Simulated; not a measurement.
# Run report: AlNi2, single-point calculation

System: AlNi2 (P-3m1, 6 atoms in the cell).
Method: DFT PBEsol, scalar-relativistic, plane waves, PAW, spin-polarised.

The structure derives from a Materials Project entry. Figures and captions count atoms from 1; the log counts them from 0 in places.

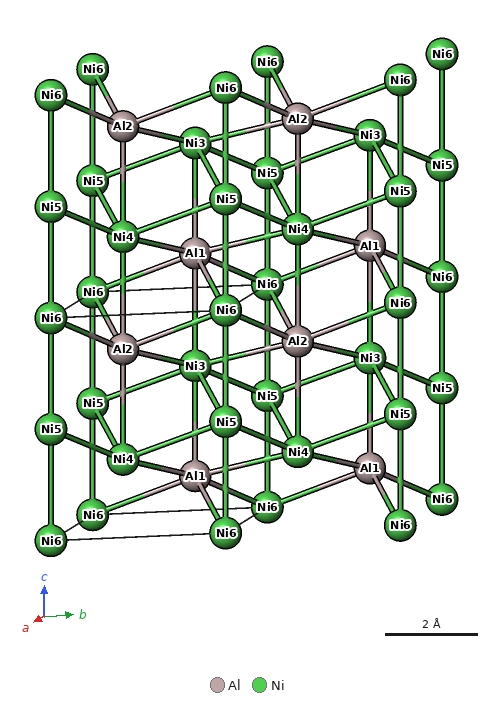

Fig. 1: The input geometry (ball-and-stick view of the cell of the calculation, repeated 1 × 2 × 2, seen slightly off an axis; atoms are numbered from 1 in the order of the input). An atom can appear more than once, as a periodic image. Near neighbours in the periodic cell (some may lie outside the picture): Al has 8 Ni at 2.37 to 2.48 Å; Ni has 5 Al at 2.37 to 2.48 Å and 3 Ni at 2.47 Å; Ni has 8 Ni at 2.45 to 2.47 Å; Ni has 6 Al at 2.48 Å and 2 Ni at 2.45 Å.

**The input**
```yaml
crystal:
  lattice:
    - [3.9740030242, 0.0, 0.0]
    - [-1.9870015121, 3.4415875737, 0.0]
    - [0.0, 0.0, 4.90425882]
  atoms:
    - { symbol: Al, position: [0.33333333, 0.66666667, 0.18987406] }
    - { symbol: Al, position: [0.66666667, 0.33333333, 0.81012594] }
    - { symbol: Ni, position: [0.33333333, 0.66666667, 0.68511004], spin: 2.0 }
    - { symbol: Ni, position: [0.66666667, 0.33333333, 0.31488996], spin: 2.0 }
    - { symbol: Ni, position: [0.0, 0.0, 0.5], spin: 2.0 }
    - { symbol: Ni, position: [0.0, 0.0, 0.0], spin: 2.0 }
basis:
  ecutwfc: 420
kpoints:
  mp_grid: { grid: [6, 6, 4] }
hamiltonian:
  xc: pbesol
scf:
  occupations: { method: gaussian, width: 0.1 }
output:
  forces: true
  stress: true
  eigenvalues: true
  populations: true
magnetization:
  spin_polarized: true
```

Run on 1 thread of Intel Xeon @ 2.50GHz (Skylake/Cascade Lake), 189 GiB of memory available, shared host.

Run as:
```bash
dft run input.yaml --threads 1 --pin off --max-ram 2560MiB --backend cpu --events-out ev --progress --plain --runs-dir out
```

**Output**
```
Engine: dft, x86_64-unknown-linux-gnu
Pseudopotentials: kind: paw
Pseudopotential: Al, paw, valence charge 3, recommended cutoff 420 eV (normal), Al.paw
Pseudopotential: Ni, paw, valence charge 18, recommended cutoff 420 eV (normal), Ni.paw
Functional definition: PBEsol
  exchange = pbesol_x
  correlation = pbesol_c
Crystal: 6 atoms, lattice volume = 67.075 Å³
Basis set: ecut = 420 eV, 1337 PW (Γ), exchange–correlation on 54×54×72 points (8 copies of the dense FFT grid, shifted against one another)
Bands: 52, of which v1, the nominal top of the filled ones, is band 39 counted from 1 (38 counted from 0)
Symmetry: 12 space group operations
Space group: P-3m1 (ITA 164), of the structure as read, at distance tolerance 4.1e-5 Å
Magnetic group: BNS 164.85 (UNI 1315), of the structure as read, at distance tolerance 4.1e-5 Å
k-points: 24 of 144
Non-local potential: Al, projectors of the file, l = 0: 2, l = 1: 2, l = 2: 1
Non-local potential: Ni, projectors of the file, l = 0: 3, l = 1: 2, l = 2: 3, l = 3: 1
PAW form: soft (Blöchl's): semilocal exchange-correlation on the pseudo side does not see the compensation charge
PAW frozen core: Al, regenerated for the run's functional, and the local potential with it (the file was generated under x = pbe(κ = 0.804, μ = 0.2195149727645171), c = pbe(β = 0.06672455060314922))
PAW frozen core: Ni, regenerated for the run's functional, and the local potential with it (the file was generated under x = pbe(κ = 0.804, μ = 0.2195149727645171), c = pbe(β = 0.06672455060314922))
PAW one-centre angular grid: Al, 110 points (default); XC on 64 Gauss nodes
PAW one-centre angular grid: Ni, 590 points (default); XC on 64 Gauss nodes
Initial density: superposition of atomic densities (chi_scale 0.1, normalization cell)
Starting moments: Σ|m| = 8 μB on 4 of 6 sites
Initial wavefunctions: pseudopotential atomic-orbital guess
Functional: x = pbesol(κ = 0.804, μ = 0.12345679012345678), c = pbesol(β = 0.046)
SCF iter   1: F=—  HF=-24268.890168 eV  |F-HF|=—  |Δ(HF+E_count)|=         —  Δρ=2.01e-1 (↑2.01e-1 ↓1.23e-1)  dr2=3.33e0  dr2_m=1.59e1  M=2.005 μB ∫|m|=2.308 μB  β_m=0.30  ethr=3.10e-3  ⟨swp⟩=8.2  Hψ=10315  notcnv=0  defer=21
Mixer restart at iter 1: flushing history
preconditioner: auto → Kerker (q_TF=auto, 2.798 Å⁻¹)  [metal: Δε(μ)=0.010 eV  Ē_g=8.712 eV  σ=0.100 eV  W_gap=0.06  n_scr=22 (ndim 8)  ℏωp=30.8 eV  f_vac=0.000  D(μ)=6.46/eV (n_scr^D=84)]
spin=Collinear: Kerker preconditioning applied to the charge; magnetization (m = ρ↑ − ρ↓) channel mixes plain (no charge-response kernel on spin).
SCF iter   2: F=—  HF=-24267.778213 eV  |F-HF|=—  |Δ(HF+E_count)|=    1.11e0  Δρ=1.59e-1 (↑1.29e-1 ↓1.59e-1)  dr2=7.85e-1  dr2_m=1.26e1  M=1.065 μB ∫|m|=1.330 μB  β_m=0.65  ethr=3.10e-3  ⟨swp⟩=2.0  Hψ=4002  notcnv=0  defer=266
SCF iter   3: F=—  HF=-24271.192287 eV  |F-HF|=—  |Δ(HF+E_count)|=    3.41e0  Δρ=7.18e-2 (↑6.57e-2 ↓7.18e-2)  dr2=4.03e-1  dr2_m=2.86e0  M=0.472 μB ∫|m|=0.639 μB  β_m=0.82  ethr=1.01e-3  ⟨swp⟩=3.2  Hψ=5003  notcnv=0  defer=266
SCF iter   4: F=—  HF=-24272.420019 eV  |F-HF|=—  |Δ(HF+E_count)|=    1.23e0  Δρ=3.17e-2 (↑3.17e-2 ↓2.94e-2)  dr2=1.84e0  dr2_m=5.93e-3  M=-0.004 μB ∫|m|=0.037 μB  β_m=0.76  ethr=5.16e-4  ⟨swp⟩=2.7  Hψ=4636  notcnv=0  defer=271
SCF iter   5: F=—  HF=-24272.119650 eV  |F-HF|=—  |Δ(HF+E_count)|=   3.00e-1  Δρ=2.03e-2 (↑1.78e-2 ↓2.03e-2)  dr2=5.36e-1  dr2_m=5.72e-2  M=0.044 μB ∫|m|=0.084 μB  β_m=0.57  ethr=5.16e-4  ⟨swp⟩=2.8  Hψ=4819  notcnv=0  defer=267
SCF iter   6: F=—  HF=-24272.035224 eV  |F-HF|=—  |Δ(HF+E_count)|=   8.44e-2  Δρ=1.10e-2 (↑1.10e-2 ↓5.78e-3)  dr2=3.04e-2  dr2_m=3.70e-2  M=0.034 μB ∫|m|=0.060 μB  β_m=0.79  ethr=5.16e-4  ⟨swp⟩=2.1  Hψ=4103  notcnv=0  defer=269
SCF iter   7: F=—  HF=-24272.008593 eV  |F-HF|=—  |Δ(HF+E_count)|=   2.66e-2  Δρ=1.33e-2 (↑3.29e-3 ↓1.33e-2)  dr2=4.74e-2  dr2_m=3.96e-2  M=-0.038 μB ∫|m|=0.056 μB  β_m=0.79  ethr=3.89e-5  ⟨swp⟩=2.0  Hψ=4058  notcnv=0  defer=269
SCF iter   8: F=—  HF=-24272.024773 eV  |F-HF|=—  |Δ(HF+E_count)|=   1.62e-2  Δρ=2.15e-3 (↑2.15e-3 ↓1.37e-3)  dr2=2.51e-3  dr2_m=1.20e-3  M=-0.008 μB ∫|m|=0.011 μB  β_m=0.88  ethr=3.89e-5  ⟨swp⟩=2.0  Hψ=4045  notcnv=0  defer=276
SCF iter   9: F=—  HF=-24272.024843 eV  |F-HF|=—  |Δ(HF+E_count)|=   7.05e-5  Δρ=1.81e-3 (↑1.81e-3 ↓1.24e-3)  dr2=3.18e-3  dr2_m=3.17e-4  M=-0.004 μB ∫|m|=0.007 μB  β_m=0.67  ethr=3.22e-6  ⟨swp⟩=2.2  Hψ=4138  notcnv=0  defer=276
SCF iter  10: F=—  HF=-24272.024265 eV  |F-HF|=—  |Δ(HF+E_count)|=   5.78e-4  Δρ=5.12e-4 (↑3.26e-4 ↓5.12e-4)  dr2=6.70e-5  dr2_m=9.50e-5  M=-0.002 μB ∫|m|=0.005 μB  β_m=0.71  ethr=3.22e-6  ⟨swp⟩=2.0  Hψ=3411  notcnv=0  defer=276
SCF iter  11: F=—  HF=-24272.024263 eV  |F-HF|=—  |Δ(HF+E_count)|=   2.47e-6  Δρ=8.26e-5 (↑7.57e-5 ↓8.26e-5)  dr2=1.06e-5  dr2_m=4.97e-7  M=-0.000 μB ∫|m|=0.001 μB  β_m=0.85  ethr=8.59e-8  ⟨swp⟩=2.1  Hψ=3651  notcnv=0  defer=276
SCF iter  12: F=—  HF=-24272.024262 eV  |F-HF|=—  |Δ(HF+E_count)|=   1.02e-6  Δρ=2.80e-5 (↑2.22e-5 ↓2.80e-5)  dr2=1.36e-6  dr2_m=6.96e-9  M=0.000 μB ∫|m|=0.000 μB  β_m=0.85  ethr=1.36e-8  ⟨swp⟩=2.2  Hψ=3124  notcnv=0  defer=276
SCF iter  13: F=—  HF=-24272.024262 eV  |F-HF|=—  |Δ(HF+E_count)|=   5.42e-8  Δρ=1.65e-5 (↑1.65e-5 ↓1.63e-5)  dr2=5.22e-7  dr2_m=6.24e-10  M=0.000 μB ∫|m|=0.000 μB  β_m=0.92  ethr=1.75e-9  ⟨swp⟩=2.0  Hψ=3171  notcnv=0  defer=276
SCF iter  14: F=—  HF=-24272.024262 eV  |F-HF|=—  |Δ(HF+E_count)|=   6.13e-9  Δρ=4.34e-6 (↑3.69e-6 ↓4.34e-6)  dr2=3.07e-8  dr2_m=4.58e-10  M=0.000 μB ∫|m|=0.000 μB  β_m=0.96  ethr=6.69e-10  ⟨swp⟩=2.0  Hψ=2916  notcnv=0  defer=276
SCF iter  15: F=—  HF=-24272.024262 eV  |F-HF|=—  |Δ(HF+E_count)|=   9.52e-9  Δρ=6.00e-6 (↑6.00e-6 ↓5.94e-6)  dr2=5.73e-8  dr2_m=2.42e-11  M=0.000 μB ∫|m|=0.000 μB  β_m=0.96  ethr=3.94e-11  ⟨swp⟩=2.0  Hψ=4368  notcnv=0  defer=276
SCF iter  16: F=-24272.024262 eV  HF=-24272.024262 eV  |F-HF|=4.68e-9  |Δ(HF+E_count)|=   1.12e-8  Δρ=1.45e-6 (↑1.45e-6 ↓1.39e-6)  dr2=4.50e-9  dr2_m=5.26e-12  M=0.000 μB ∫|m|=0.000 μB  ethr=3.94e-11  ⟨swp⟩=8.0  Hψ=10408  notcnv=0
SCF 1 converged in 16 iterations: F = -24272.024262 eV  dr2 = 4.50e-9
  greatest PAW one-centre occupation: 1.001 electrons in one spin orbital (limit 2), on the Ni atom at site 3 (counted from 0), in its partial waves of l = 1
```

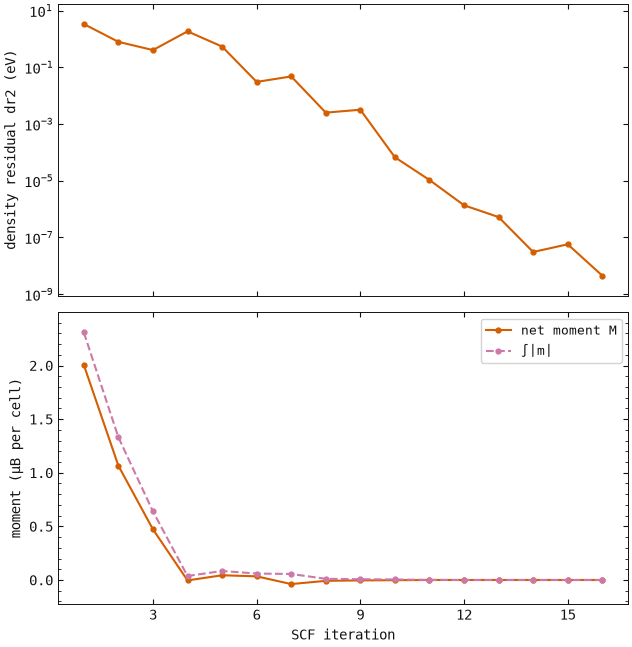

Fig. 2: Convergence of the self-consistent field: density residual dr2 and magnetic moment against the SCF iteration. The residual comes down, with one marked jump up, by a factor of about 5, at step 4. The net moment goes from 2.0 to 0.0 μB per cell, and ∫|m| falls to zero.

```
WARN: the starting moments were not kept: the SCF closed with an absolute magnetisation of 3.7e-6 μB, where they sum to 8 μB in size (4 sites). That is at most 0.1 of that sum. Measured as dr2_m measures the in/out step, that magnetisation stands 6.3e-12 eV from none, at or under the dr2_threshold of 1.0e-7 eV: it is no larger than a step whose dr2_m would equal this threshold. The system may hold no moment; this SCF shows only that its start led to no more than that. To try another start: raise the starting moments (crystal.atoms[].spin, magnetization.per_species, magnetization.initial_magnetization, or on a non-collinear deck that types none of these the spinor_matrix: blocks that start its atoms; where the total moment is fixed, keep their sum and leave initial_magnetization as it is; typed ones take the place of any that the run laid by itself, positive ones on a crystal's lanthanoids without a Hubbard term where scf.initial_density.shell_occupations: [] is typed) or, if the notice of its spin-set hold's release reads "site moments contracting" or "site moments show no strong build", lengthen the hold (scf.mixing.spin_hold: { on: { confirm: 4 } }). Each may lead to a state that holds a moment. A second SCF, from the converged charge density, with the starting moments and any scf.initial_density.shell_occupations laid on it anew, would have followed, and was not run: the deck does not ask for one (magnetization.retry_lost_moments is false, the default). To let it run, set magnetization.retry_lost_moments: true and run the deck again, where that key's refused combinations let it; where memory then withholds it, that run's warning says so.
SCF converged after 16 iterations
Magnetization: 0.0000 μB (39.0000 up, 39.0000 down)
Absolute magnetization: 0.0000 μB (∫|ρ↑−ρ↓|, with the PAW one-centre terms)
Spin contamination: 0.0000 ħ² per cell (⟨S²⟩ above its minimum at these occupations)
Per-site moments (μB) at R_I (Å): [(-5.5241316737630965e-8, 0.9796451741981934), (-5.5241316367359254e-8, 0.9796451741981934), (5.757981877953397e-7, 0.9796451741981934), (5.757981878486208e-7, 0.9796451741981934), (6.353624971810602e-7, 1.011503381625), (6.783663906371676e-7, 1.011503381625)]
Free energy (F): -24272.024262 eV
Harris-Foulkes:  -24272.024262 eV  (|F-HF|=4.68e-9)
Internal energy: -24272.008040 eV  (E = F + TS)
E sigma→0 (E₀):  -24272.016151 eV
Entropy (-TS):   -0.016221 eV (-2.704 meV/atom)
Fermi energy:    15.608603 eV
--- Per-component energies (eV) ---
  E_band       = -1246.411588
  E_kinetic    = 1193.808610
  E_local      = -16576.500085  (includes V_loc(G=0)·N_el)
  E_nonlocal   = 2573.722187
  E_hartree    = 7091.398061
  E_xc         = -421.761070
  E_vxc        = -502.202755  (∫ρ·V_xc dr)
  E_paw        = -7298.404695  (= ΣΔE_a)
  E_vpaw       = -2118.040137  (= ΣTr[D̂ρ^β])
  E_aug_tail   = 0.002047  (compensation charges beyond the density's cutoff)
  E_ewald      = -10835.100529
  E_core_change = 0.827433  (= ΣΔE_core)
  E_smearing   = -0.016221  (= −TS)
  E_closure    = -0.000000  (closes the sum)
  Σ components = -24272.024262   (vs F -24272.024262, Δ=0.00e0)
--- Forces (eV/Å), atoms counted from 1 ---
  atom   1  Al     0.00000000    -0.00000000     0.05653892
  atom   2  Al     0.00000000     0.00000000    -0.05653892
  atom   3  Ni    -0.00000000     0.00000000     0.00098068
  atom   4  Ni    -0.00000000    -0.00000000    -0.00098068
  atom   5  Ni    -0.00000000    -0.00000000     0.00000000
  atom   6  Ni    -0.00000000     0.00000000     0.00000000
  max |Σ_I F_I| component: 3.24e-17 eV/Å
--- Stress (GPa, compression-positive) ---
        0.043169      -0.000000      -0.000000
        0.000000       0.043169       0.000000
       -0.000000       0.000000       0.382145
  P = ⅓ Tr σ = 0.1562 GPa (1.562 kbar)
--- Band table (eV; the first three rows and the last of 48) ---
  k-point 0 ↑: bands = ["-87.2522", "-87.1827", "-87.1805", "-86.9149", "-47.8283", "-47.8283", "-47.7869", "-47.7761", "-47.7632", "-47.7320", "-47.7320", "-47.7309", "-47.7309", "-47.4561", "-47.4543", "-47.4543", "4.9643", "10.3071", "10.4611", "11.7800", "11.7800", "12.2615", "12.2615", "12.4633", "12.7027", "12.7027", "12.8950", "12.8950", "14.0034", "14.0034", "14.2078", "14.2806", "14.2868", "14.2868", "14.9831", "14.9831", "15.0981", "15.0981", "16.3475", "18.7453", "18.7453", "19.4778", "19.4778", "20.4853", "22.3122", "22.4071", "22.4071", "22.4754", "24.8167", "24.8167", "25.4123", "25.4123"]
  k-point 1 ↑: bands = ["-87.2521", "-87.1828", "-87.1804", "-86.9150", "-47.8281", "-47.8281", "-47.7840", "-47.7719", "-47.7630", "-47.7330", "-47.7330", "-47.7300", "-47.7300", "-47.4637", "-47.4543", "-47.4543", "5.3537", "8.4041", "11.5941", "11.8048", "11.8048", "12.1120", "12.1120", "12.7743", "12.7794", "12.7794", "12.9469", "12.9469", "13.9964", "13.9964", "14.0749", "14.4029", "14.4029", "14.4364", "14.9582", "14.9582", "15.0232", "15.0232", "17.3719", "19.0735", "19.0735", "19.6252", "19.6252", "20.4850", "21.5516", "21.5516", "21.6936", "22.8592", "22.9740", "22.9740", "24.5350", "26.3402"]
  k-point 2 ↑: bands = ["-87.2520", "-87.1828", "-87.1804", "-86.9150", "-47.8279", "-47.8279", "-47.7826", "-47.7669", "-47.7617", "-47.7336", "-47.7336", "-47.7295", "-47.7295", "-47.4717", "-47.4543", "-47.4543", "6.2193", "6.9117", "11.8129", "11.8129", "11.8907", "12.0410", "12.0410", "12.7554", "12.7554", "13.0168", "13.0168", "13.2364", "14.0346", "14.0579", "14.0579", "14.1102", "14.4959", "14.4959", "14.9088", "14.9088", "14.9494", "14.9494", "19.4699", "19.5970", "19.5970", "19.8665", "19.8665", "20.7698", "20.7698", "20.9437", "21.0504", "21.7920", "21.8612", "21.8612", "23.5343", "24.4093"]
  k-point 23 ↓: bands = ["-87.2519", "-87.1813", "-87.1813", "-86.9158", "-47.8301", "-47.8301", "-47.7732", "-47.7729", "-47.7729", "-47.7323", "-47.7323", "-47.7279", "-47.7274", "-47.4666", "-47.4548", "-47.4548", "9.4696", "9.4696", "10.2845", "10.2845", "10.4068", "11.1272", "12.7932", "12.7932", "12.8637", "13.0945", "13.0945", "13.2397", "13.4037", "13.4037", "13.8498", "14.0377", "14.0806", "14.0806", "14.7922", "14.7922", "14.9096", "15.1253", "15.1253", "15.3376", "15.7034", "15.7034", "23.6770", "23.8523", "23.8523", "23.9752", "23.9752", "24.5272", "24.6305", "24.6305", "25.4617", "26.3082"]
--- Löwdin populations: 6 sites ---
  site symbol       q [e]    m [muB]
     0     Al      3.5108    -0.0000
     1     Al      3.5108    -0.0000
     2     Ni     17.5846     0.0000
     3     Ni     17.5846     0.0000
     4     Ni     17.5704     0.0000
     5     Ni     17.5362     0.0000
  spilling = 0.009007 (of n_electrons = 78.000000)
```

**File populations.tsv**
```
# site	symbol	l	j	q_up	q_dn
# orbitals = lowdin
# n_electrons = 78.000000
# spilling = 0.009007
0	Al	0_3S	-	0.521251	0.521251
0	Al	1_3P	-	1.234171	1.234171
1	Al	0_3S	-	0.521251	0.521251
1	Al	1_3P	-	1.234171	1.234171
2	Ni	0_3S	-	0.990880	0.990880
2	Ni	0_4S	-	0.306437	0.306437
2	Ni	1_3P	-	2.995801	2.995801
2	Ni	2_3D	-	4.499188	4.499188
3	Ni	0_3S	-	0.990880	0.990880
3	Ni	0_4S	-	0.306437	0.306437
3	Ni	1_3P	-	2.995801	2.995801
3	Ni	2_3D	-	4.499188	4.499188
4	Ni	0_3S	-	0.995429	0.995429
4	Ni	0_4S	-	0.336088	0.336088
4	Ni	1_3P	-	2.998265	2.998265
4	Ni	2_3D	-	4.455415	4.455415
5	Ni	0_3S	-	0.991722	0.991722
5	Ni	0_4S	-	0.288728	0.288728
5	Ni	1_3P	-	2.996531	2.996531
5	Ni	2_3D	-	4.491109	4.491108
```

**Results in brief**

```json
{"quantity": "outcome", "value": "converged"}
{"quantity": "space group (tolerance 0.01 Å)", "value": "P-3m1 (164)"}
{"quantity": "electrons treated", "value": "78"}
{"quantity": "free energy", "value": "−24272.0243 eV"}
{"quantity": "Fermi energy", "value": "15.609 eV"}
{"quantity": "gap on the k-point mesh", "value": "none (metallic)"}
{"quantity": "net moment of the cell", "value": "0.00 μB"}
{"quantity": "integrated absolute moment", "value": "0.00 μB"}
{"quantity": "pressure", "value": "0.16 GPa"}
{"quantity": "largest force (length of the vector)", "value": "0.057 eV/Å"}
{"quantity": "wall time", "value": "38 s"}
{"quantity": "peak memory", "value": "0.46 GiB"}
```

**Remarks**

The program warns: some starting moments were not kept.
